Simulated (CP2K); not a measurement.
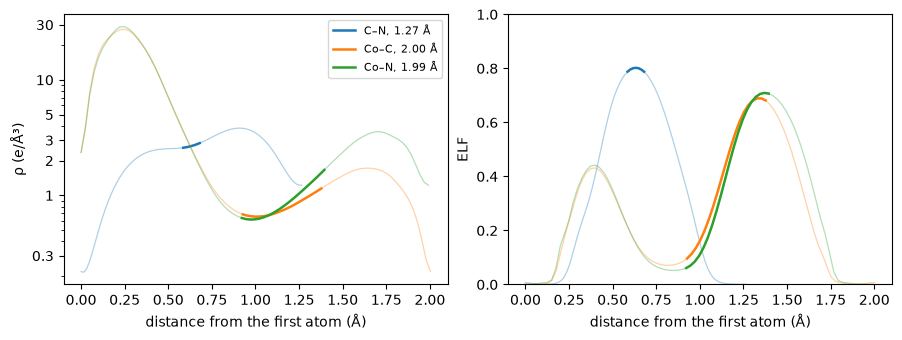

CoCN. Valence charge density (pseudo) and electron localisation function of the up spins along straight lines between neighbouring atoms. Thin, pale parts lie inside the atomic spheres.

Space group R3m; a structure from a database of computed crystals, not necessarily the ambient phase; not relaxed (largest force 0.8 eV/Å); computed pressure about −7 GPa in this cell; spin-polarised, but the moments vanished.

All numbers below come from Kohn-Sham DFT of a periodic cell, PBEsol, GTH-PBE with UZH-TZVP basis (CP2K 2026.2).

The density is the valence pseudo-density of a pseudopotential calculation; it isn't the true density close to the nuclei.

> What can be read from the curves?

C–N (1.27 Å): ρ at the midpoint is about 2.7 e/Å³; the ELF peaks at about 0.80 between the atoms.
Co–C (2.00 Å): ρ at the midpoint is about 0.65 e/Å³; the ELF peaks at about 0.70 in the valence shell of C, 0.7 Å from its nucleus, and is about 0.15 at the midpoint.
Co–N (1.99 Å): ρ at the midpoint is about 0.62 e/Å³; the ELF peaks at about 0.70 in the valence shell of N, 0.6 Å from its nucleus, and is about 0.10 at the midpoint.

The PBEsol single point behind this (3 atoms in its input) took 11 min of wall time on one thread of Arm Neoverse V2. Launch command: `OMP_NUM_THREADS=1 cp2k.psmp -i cocn_scf.inp -o cocn_scf.out`. The host was shared, so the time is rough.
